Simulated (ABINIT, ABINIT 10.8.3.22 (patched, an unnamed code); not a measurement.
**KI (Pm-3m): one start, several treatments of the self-energy**

Aim: compare treatments of exchange, screening and correlation for the gap of KI (Pm-3m).

Program: ABINIT 10.8.3.22 (patched build). Level of theory: LDA and many-body steps on it, plane waves. Results are calculated unless marked as measured.

### Step 1. Starting point

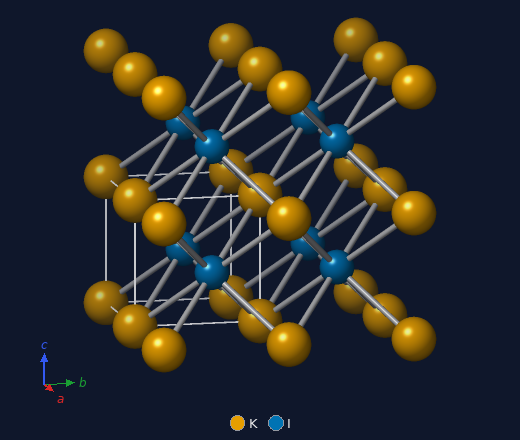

The starting structure, seen slightly off an axis (potassium orange, iodine blue). 2×2×2 cells are drawn. Some periodic images of atoms are drawn too.

The cell and positions are those that the Materials Project relaxed with its own functionals (PBE, PBE+U or r2SCAN), kept fixed. This is not the form that KI usually takes at ambient conditions. Spin-orbit coupling is left out unless a step names it.

### Step 2. Empty states on the mesh, 2×2×2 mesh, 148 bands

This step: ABINIT 10.8.3.22 (patched build); DFT, LDA, plane waves, norm-conserving pseudopotentials.

The sums over transitions need many empty states on a uniform mesh; this step solves for them.

The input, run.abi:

```
acell 3*1.0 Angstrom
rprim 
  4.291196660000 0.000000000000 0.000000000000
  0.000000000000 4.291196660000 0.000000000000
  0.000000000000 0.000000000000 4.291196660000
ntypat 2
znucl 19 53
natom 2
typat 1 2
xred 
  0.000000000000 0.000000000000 0.000000000000
  0.500000000000 0.500000000000 0.500000000000
pp_dirpath "pseudos"
pseudos "K.upf, I.upf"
ecut 32
ngkpt 2 2 2
nshiftk 1
shiftk 0 0 0
kptopt 1
chksymbreak 0
iscf -2
irdden 1
istwfk *1
nband 148
nbdbuf 12
tolwfr 1e-09
nstep 60
prtvol 0
indata_prefix "in"
outdata_prefix "out"
tmpdata_prefix "tmp"
```

Command:

```console
> abinit run.abi > log
```

Numbers of over 12 decimals in the logs are rounded to 6 here.

Output:

```text
.Version 10.8.3.22 of ABINIT. v10.8.2 released Aug 2026.

 Symmetries : space group Pm -3 m (#221); Bravais cP (primitive cubic)
[... echo of the input left out ...]
== DATASET  1 ==================================================================
-   mpi_nproc: 1, omp_nthreads: -1 (-1 if OMP is not activated)

--- !DatasetInfo
iteration_state: {dtset: 1, }
dimensions: {natom: 2, nkpt: 4, mband: 148, nsppol: 1, nspinor: 1, nspden: 1, mpw: 4636, }
cutoff_energies: {ecut:  32.0, pawecutdg:  -1.0, }
[...]
2.72958    2.72958    2.72958    2.76994    2.76994    2.76994    2.77843    2.77843
   2.77843    2.81571    2.81571    2.81571    2.90011    2.90013    2.90017    2.91291
   2.92521    2.92540    2.94841    2.94898
 prteigrs : prtvol=0 or 1, do not print more k-points.

== END DATASET(S) ==============================================================
================================================================================

 -outvars: echo values of variables after computation  --------
            nband         148
             nkpt           4
          spgroup         221
 [... the other variables as echoed above ...]

 Calculation completed.
```

Wall time 68 s (1 MPI rank of Arm Neoverse V2, shared host); peak memory 0.12 GiB.

Numbers from this step:

| Quantity | Value |
| --- | --- |
| gap | 2.984 eV |
| k of the valence top | 0.5, 0.5, 0 |
| k of the conduction bottom | 0, 0, 0 |
| least direct gap | 3.352 eV |
| k points computed | 4 |
| lowest point of the top converged band, above the valence top | 69.7365 eV |

On this mesh the gap is 2.984 eV.

The density comes from a self-consistent run that is not shown.

### Step 3. Screening, 2×2×2 mesh, 60 bands, screening to 114.3 eV

The RPA dielectric matrix is built and inverted for each q.

This step: RPA screening on LDA, plane waves, norm-conserving pseudopotentials.

Edit run.abi of step 2 so:

```diff
@@ -20,10 +20,11 @@
 chksymbreak 0
-iscf -2
-irdden 1
 istwfk *1
-nband 148
-nbdbuf 12
-tolwfr 1e-09
-nstep 60
-prtvol 0
+occopt 1
+irdwfk 1
+optdriver 3
+nband 60
+ecuteps 4.2
+inclvkb 2
+awtr 1
+symchi 1
 indata_prefix "in"
```

Command:

```console
> abinit run.abi > log
```

Output:

```text
.Version 10.8.3.22 of ABINIT. v10.8.2 released Aug 2026.

 Symmetries : space group Pm -3 m (#221); Bravais cP (primitive cubic)
[... echo of the input left out ...]
== DATASET  1 ==================================================================
-   mpi_nproc: 1, omp_nthreads: -1 (-1 if OMP is not activated)

--- !DatasetInfo
iteration_state: {dtset: 1, }
dimensions: {natom: 2, nkpt: 4, mband: 60, nsppol: 1, nspinor: 1, nspden: 1, mpw: 4636, }
cutoff_energies: {ecut:  32.0, pawecutdg:  -1.0, }
electrons: {nelect:   1.60000000E+01, charge:   0.00000000E+00, occopt:   1.00000000E+00, tsmear:   1.00000000E-02, }

 SCREENING: Calculation of the susceptibility and dielectric matrices

 Based on a program developped by R.W. Godby, V. Olevano, G. Onida, and L. Reining.
 Incorporated in ABINIT by V. Olevano, G.-M. Rignanese, and M. Torrent.
.Using double precision arithmetic ; gwpc =  8

[... cell and pseudopotentials left out ...]
--------------------------------------------------------------------------------

 ==== K-mesh for the wavefunctions ====
 Number of points in the irreducible wedge :     4
[... list of points left out ...]
 Together with 48 symmetry operations and time-reversal symmetry
 yields     8 points in the full Brillouin Zone.

 ==== Q-mesh for the screening function ====
 Number of points in the irreducible wedge :     4
[... list of points left out ...]
 Together with 48 symmetry operations and time-reversal symmetry
 yields     8 points in the full Brillouin Zone.

 setmesh: FFT mesh size selected  =    27x   27x   27
          total number of points  =        19683

 vcoul_init : cutoff-mode = AUXILIARY_FUNCTION
 q-points for optical limit:   1
     1)      0.000010    0.000020    0.000030

- screening: taking advantage of time-reversal symmetry
- Maximum band index for partially occupied states nbvw = 8
- Remaining bands to be divided among processors   nbcw = 52
- Number of bands treated by each node ~52

 Number of electrons calculated from density =   16.0000; Expected =   16.0000
 average of density, n =  0.030005
 r_s =    1.9964
 omega_plasma =   16.7090 [eV]

 calculating chi0 at frequencies [eV] :
  1    0.000000E+00    0.000000E+00
  2    0.000000E+00    1.670897E+01

--------------------------------------------------------------------------------
  q-point number  1        q = ( 0.000000, 0.000000, 0.000000) [r.l.u.]
--------------------------------------------------------------------------------
[... chi0 elements left out ...]
 For q-point:  0.000010 0.000020 0.000030
  dielectric constant =   4.5375
  dielectric constant without local fields =   5.4722

  Average fulfillment of the sum rule on Im[epsilon] for q-point    1 :     67.13  [%]
[... wings left out ...]
  q-point number  2        q = ( 0.500000, 0.000000, 0.000000) [r.l.u.]
--------------------------------------------------------------------------------
[... chi0 elements left out ...]
  Average fulfillment of the sum rule on Im[epsilon] for q-point    2 :     76.66  [%]

 [... 2 further q-points ...]
```

The job ended after 5.8 s (1 MPI rank; peak memory 0.16 GiB).

This step gave:

```yaml
eps_infinity_with_local_fields_on_this_mesh_along_the_program_s_q_direction: 4.537
the_same_without_local_fields: 5.472
plasma_frequency: 16.71 eV
plane_waves_in_the_screening_matrix: 203
```

Local fields lower ε∞ by 17 %. On a Γ-centred mesh this coarse the value itself is usually too large, while a short band sum pulls it down.

### Step 4. G0W0, Godby-Needs plasmon pole

The self-energy is evaluated for the states that the input lists, and the levels follow from it, in one-shot runs by the linearised quasiparticle equation.

This step: G0W0 on LDA, plane waves, norm-conserving pseudopotentials.

Edit run.abi of step 3 so:

```diff
@@ -23,8 +23,17 @@
 irdwfk 1
-optdriver 3
+optdriver 4
 nband 60
+gwcalctyp 0
+ecutsigx 32
+symsigma 1
+nkptgw 2
+kptgw 
+  0.5000000000 0.5000000000 0.0000000000
+  0.0000000000 0.0000000000 0.0000000000
+bdgw 
+  6 10
+  6 11
 ecuteps 4.2
-inclvkb 2
-awtr 1
-symchi 1
+irdscr 1
+ppmodel 1
 indata_prefix "in"
```

Command:

```console
> abinit run.abi > log
```

Output:

```text
.Version 10.8.3.22 of ABINIT. v10.8.2 released Aug 2026.

 Symmetries : space group Pm -3 m (#221); Bravais cP (primitive cubic)
[... echo of the input left out ...]
== DATASET  1 ==================================================================
-   mpi_nproc: 1, omp_nthreads: -1 (-1 if OMP is not activated)

--- !DatasetInfo
iteration_state: {dtset: 1, }
dimensions: {natom: 2, nkpt: 4, mband: 60, nsppol: 1, nspinor: 1, nspden: 1, mpw: 4636, }
cutoff_energies: {ecut:  32.0, pawecutdg:  -1.0, }
electrons: {nelect:   1.60000000E+01, charge:   0.00000000E+00, occopt:   1.00000000E+00, tsmear:   1.00000000E-02, }

 SIGMA: Calculation of the GW corrections

 Based on a program developped by R.W. Godby, V. Olevano, G. Onida, and L. Reining.
 Incorporated in ABINIT by V. Olevano, G.-M. Rignanese, and M. Torrent.
.Using double precision arithmetic ; gwpc =  8

[... cell and pseudopotentials left out ...]
--------------------------------------------------------------------------------

 ==== K-mesh for the wavefunctions ====
 Number of points in the irreducible wedge :     4
[... list of points left out ...]
 Together with 48 symmetry operations and time-reversal symmetry
 yields     8 points in the full Brillouin Zone.

 ==== Q-mesh for screening function ====
 Number of points in the irreducible wedge :     4
[... list of points left out ...]
 Together with 48 symmetry operations and time-reversal symmetry
 yields     8 points in the full Brillouin Zone.

 vcoul_init : cutoff-mode = AUXILIARY_FUNCTION
 q-points for optical limit:   1
     1)      0.000010    0.000020    0.000030
 setmesh: FFT mesh size selected  =    45x   45x   45
          total number of points  =        91125

 Number of electrons calculated from density =   16.0000; Expected =   16.0000
 average of density, n =  0.030005
 r_s =    1.9964
 omega_plasma =   16.7090 [eV]

 === KS Band Gaps ===
  >>>> For spin  1
   Minimum direct gap =   3.3522 [eV], located at k-point      :   0.0000  0.0000  0.0000
   Fundamental gap    =   2.9838 [eV], Top of valence bands at :   0.5000  0.5000  0.0000
                                       Bottom of conduction at :   0.0000  0.0000  0.0000
 SIGMA fundamental parameters:
 PLASMON POLE MODEL  1
 number of plane-waves for SigmaX                 4625
 number of plane-waves for SigmaC and W            203
 number of plane-waves for wavefunctions          4625
 number of bands                                    60
 number of independent spin polarizations            1
 number of spinorial components                      1
 number of k-points in IBZ                           4
 number of q-points in IBZ                           4
 number of symmetry operations                      48
 number of k-points in BZ                            8
 number of q-points in BZ                            8
 number of frequencies for dSigma/dE                 9
 frequency step for dSigma/dE [eV]                0.25
 number of omega for Sigma on real axis              0
 max omega for Sigma on real axis  [eV]           0.00
 zcut for avoiding poles [eV]                     0.10

 EPSILON^-1 parameters (SCR file):
 dimension of the eps^-1 matrix on file            203
 dimension of the eps^-1 matrix used               203
 number of plane-waves for wavefunctions          4625
 number of bands                                    60
 number of q-points in IBZ                           4
 number of frequencies                               2
 number of real frequencies                          1
 number of imag frequencies                          1

 matrix elements of self-energy operator (all in [eV])

 Perturbative Calculation

--- !SelfEnergy_ee
iteration_state: {dtset: 1, }
kpoint     : [   0.500,    0.500,    0.000, ]
spin       : 1
KS_gap     :    3.663
QP_gap     :    5.549
Delta_QP_KS:    1.886
data: !SigmaeeData |
     Band     E0 <VxcDFT>   SigX SigC(E0)      Z dSigC/dE  Sig(E)    E-E0       E
        6  -0.429 -10.326 -13.514   1.953   0.840  -0.191 -11.363  -1.037  -1.465
        7  -0.429 -10.326 -13.514   1.953   0.840  -0.191 -11.363  -1.037  -1.465
        8   1.313 -11.349 -14.380   2.001   0.804  -0.243 -12.177  -0.828   0.485
        9   4.976  -7.412  -3.047  -3.096   0.834  -0.200  -6.354   1.058   6.034
       10   6.804  -8.569  -3.617  -3.162   0.831  -0.204  -7.082   1.487   8.290

--- !SelfEnergy_ee
iteration_state: {dtset: 1, }
kpoint     : [   0.000,    0.000,    0.000, ]
spin       : 1
KS_gap     :    3.352
QP_gap     :    5.313
Delta_QP_KS:    1.961
data: !SigmaeeData |
     Band     E0 <VxcDFT>   SigX SigC(E0)      Z dSigC/dE  Sig(E)    E-E0       E
        6   0.944 -11.106 -14.169   1.982   0.804  -0.244 -11.975  -0.869   0.075
        7   0.944 -11.106 -14.169   1.982   0.804  -0.244 -11.975  -0.869   0.075
        8   0.944 -11.106 -14.169   1.982   0.804  -0.244 -11.975  -0.869   0.075
        9   4.297  -7.545  -3.043  -3.193   0.834  -0.199  -6.453   1.092   5.389
       10   5.876  -7.801  -3.166  -3.111   0.833  -0.201  -6.532   1.269   7.145
       11   5.876  -7.801  -3.166  -3.111   0.833  -0.201  -6.532   1.269   7.145

== END DATASET(S) ==============================================================
================================================================================

 -outvars: echo values of variables after computation  --------
           etotal      0.0000000000E+00
            nband          60
             nkpt           4
          spgroup         221
 [... the other variables as echoed above ...]

 Calculation completed.
```

Wall time 7.5 s (1 MPI rank); peak memory 0.18 GiB.

This step gave:

- G0W0 gap on the points computed: 4.904 eV
- starting gap on the mesh: 2.984 eV
- k of the valence top: 0.5, 0.5, 0
- k of the conduction bottom: 0, 0, 0
- Z at the valence top: 0.804
- Z at the conduction bottom: 0.834
- least direct G0W0 gap on the computed points: 5.314 eV

The gap on the mesh goes from 2.98 eV to 4.90 eV, a correction of +1.92 eV.

### Step 5. G0W0, Engel-Farid plasmon pole

Edit run.abi of step 4 so:

```diff
@@ -37,3 +37,3 @@
 irdscr 1
-ppmodel 1
+ppmodel 4
 indata_prefix "in"
```

Command:

```console
> abinit run.abi > log
```

Output:

```text
.Version 10.8.3.22 of ABINIT. v10.8.2 released Aug 2026.

 Symmetries : space group Pm -3 m (#221); Bravais cP (primitive cubic)
[... echo of the input left out ...]
== DATASET  1 ==================================================================
-   mpi_nproc: 1, omp_nthreads: -1 (-1 if OMP is not activated)

--- !DatasetInfo
iteration_state: {dtset: 1, }
dimensions: {natom: 2, nkpt: 4, mband: 60, nsppol: 1, nspinor: 1, nspden: 1, mpw: 4636, }
cutoff_energies: {ecut:  32.0, pawecutdg:  -1.0, }
electrons: {nelect:   1.60000000E+01, charge:   0.00000000E+00, occopt:   1.00000000E+00, tsmear:   1.00000000E-02, }

 SIGMA: Calculation of the GW corrections

 Based on a program developped by R.W. Godby, V. Olevano, G. Onida, and L. Reining.
 Incorporated in ABINIT by V. Olevano, G.-M. Rignanese, and M. Torrent.
.Using double precision arithmetic ; gwpc =  8

[... cell and pseudopotentials left out ...]
--------------------------------------------------------------------------------

 ==== K-mesh for the wavefunctions ====
 Number of points in the irreducible wedge :     4
[... list of points left out ...]
 Together with 48 symmetry operations and time-reversal symmetry
 yields     8 points in the full Brillouin Zone.

 ==== Q-mesh for screening function ====
 Number of points in the irreducible wedge :     4
[... list of points left out ...]
 Together with 48 symmetry operations and time-reversal symmetry
 yields     8 points in the full Brillouin Zone.

 vcoul_init : cutoff-mode = AUXILIARY_FUNCTION
 q-points for optical limit:   1
     1)      0.000010    0.000020    0.000030
 setmesh: FFT mesh size selected  =    45x   45x   45
          total number of points  =        91125

 Number of electrons calculated from density =   16.0000; Expected =   16.0000
[...]
number of omega for Sigma on real axis              0
 max omega for Sigma on real axis  [eV]           0.00
 zcut for avoiding poles [eV]                     0.10

 EPSILON^-1 parameters (SCR file):
 dimension of the eps^-1 matrix on file            203
 dimension of the eps^-1 matrix used               203
 number of plane-waves for wavefunctions          4625
 number of bands                                    60
 number of q-points in IBZ                           4
 number of frequencies                               2
 number of real frequencies                          1
 number of imag frequencies                          1

 matrix elements of self-energy operator (all in [eV])

 Perturbative Calculation

--- !SelfEnergy_ee
iteration_state: {dtset: 1, }
kpoint     : [   0.500,    0.500,    0.000, ]
spin       : 1
KS_gap     :    3.663
QP_gap     :    5.557
Delta_QP_KS:    1.894
data: !SigmaeeData |
     Band     E0 <VxcDFT>   SigX SigC(E0)      Z dSigC/dE  Sig(E)    E-E0       E
        6  -0.429 -10.326 -13.514   1.844   0.797  -0.254 -11.397  -1.071  -1.500
        7  -0.429 -10.326 -13.514   1.844   0.797  -0.254 -11.397  -1.071  -1.500
        8   1.313 -11.349 -14.380   1.903   0.800  -0.250 -12.252  -0.903   0.410
[...]
--- !SelfEnergy_ee
iteration_state: {dtset: 1, }
kpoint     : [   0.000,    0.000,    0.000, ]
spin       : 1
KS_gap     :    3.352
QP_gap     :    5.314
Delta_QP_KS:    1.962
data: !SigmaeeData |
     Band     E0 <VxcDFT>   SigX SigC(E0)      Z dSigC/dE  Sig(E)    E-E0       E
[...]
10   5.876  -7.801  -3.166  -3.168   0.828  -0.208  -6.587   1.214   7.090
       11   5.876  -7.801  -3.166  -3.168   0.828  -0.208  -6.587   1.214   7.090

== END DATASET(S) ==============================================================
================================================================================

 -outvars: echo values of variables after computation  --------
           etotal      0.0000000000E+00
            nband          60
             nkpt           4
          spgroup         221
 [... the other variables as echoed above ...]

 Calculation completed.
```

Wall time 4.1 s (1 MPI rank); peak memory 0.18 GiB.

Numbers from this step:

```yaml
g0w0_gap_on_the_points_computed: 4.900 eV
starting_gap_on_the_mesh: 2.984 eV
k_of_the_valence_top: 0.5, 0.5, 0
k_of_the_conduction_bottom: 0, 0, 0
z_at_the_valence_top: 0.8
z_at_the_conduction_bottom: 0.83
least_direct_g0w0_gap_on_the_computed_points: 5.313 eV
```

Against G0W0 in ABINIT (2×2×2 mesh, 60 bands, screening to 114.3 eV, Godby-Needs plasmon pole), the gap moves by −0.004 eV.

### Step 6. G0W0, Hybertsen-Louie plasmon pole

Edit run.abi of step 5 so:

```diff
@@ -37,3 +37,3 @@
 irdscr 1
-ppmodel 4
+ppmodel 2
 indata_prefix "in"
```

Command:

```console
> abinit run.abi > log
```

Output:

```text
.Version 10.8.3.22 of ABINIT. v10.8.2 released Aug 2026.

 Symmetries : space group Pm -3 m (#221); Bravais cP (primitive cubic)
[... echo of the input left out ...]
== DATASET  1 ==================================================================
-   mpi_nproc: 1, omp_nthreads: -1 (-1 if OMP is not activated)

--- !DatasetInfo
iteration_state: {dtset: 1, }
dimensions: {natom: 2, nkpt: 4, mband: 60, nsppol: 1, nspinor: 1, nspden: 1, mpw: 4636, }
cutoff_energies: {ecut:  32.0, pawecutdg:  -1.0, }
[...]
Band     E0 <VxcDFT>   SigX SigC(E0)      Z dSigC/dE  Sig(E)    E-E0       E
[...]
10   5.876  -7.801  -3.166  -3.369   0.856  -0.168  -6.717   1.084   6.959
       11   5.876  -7.801  -3.166  -3.369   0.856  -0.168  -6.717   1.084   6.959

== END DATASET(S) ==============================================================
================================================================================

 -outvars: echo values of variables after computation  --------
           etotal      0.0000000000E+00
            nband          60
             nkpt           4
          spgroup         221
 [... the other variables as echoed above ...]

 Calculation completed.
```

It took 7.2 s on 1 MPI rank; peak memory 0.19 GiB.

This step gave:

| Property | Result |
| --- | --- |
| G0W0 gap on the points computed | 4.86 eV |
| starting gap on the mesh | 2.984 eV |
| k of the valence top | 0.5, 0.5, 0 |
| k of the conduction bottom | 0, 0, 0 |
| least direct G0W0 gap on the computed points | 5.273 eV |

Against G0W0 in ABINIT (2×2×2 mesh, 60 bands, screening to 114.3 eV, Godby-Needs plasmon pole), the gap moves by −0.044 eV.

(Continued in part 2 of 2.)

[Paths, hosts, dates, memory and timing lines, banners, echoed tables and standing remarks are left out of the program output.]

[Logs are printed without paths, hosts, clocks, repeated set-up lines and the standing remarks that a program may print on its own settings, such as how far it seeks lower states.]

[Runs of the session that timed out or met a known fault of the program may be left out.]

[Hosts, paths, dates, database ids (printed as entryN), source tags and the programs' standing remarks are cut or masked in the printed files.]

[G0W0 gaps are taken among the corrected bands and points alone; a level outside them can change the order at an edge.]

[Where the unnamed code stands beside ABINIT at settings called matched, ABINIT's density can come from a denser mesh and the files from another edition; pairs whose starting gaps differed by over 0.03 eV were left out, so agreement reads better than it is.]
